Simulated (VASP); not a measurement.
# Bands of CrB₂ along high-symmetry lines by spin

CrB₂ in the hexagonal space group P6/mmm; a = 3.009 Å and c = 3.110 Å. An r²SCAN calculation by VASP (12 × 12 × 10 k-points). The cell of 3 atoms carries a moment of 2.08 μB. Zero is the Fermi level, the same for both spins.

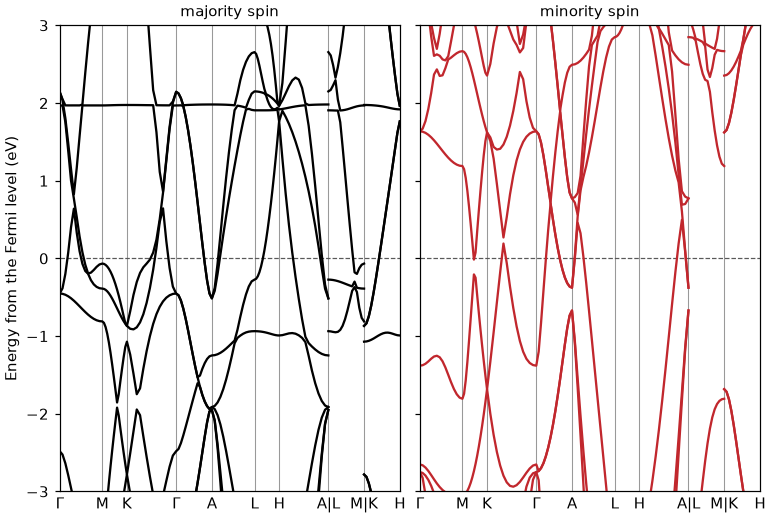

Three majority bands cross the Fermi level. Two minority bands cross the Fermi level. The bands are those of this one magnetic state; whether another order of the moments lies lower isn't tested here.

Measured cost: 85 s on 4 MPI ranks of AMD EPYC 9R45 (Zen 5), shared host (VASP, SCF and bands, r2SCAN, spin-polarised, CrB2, 3 atoms, k-mesh 12×12×10, cutoff 420 eV).
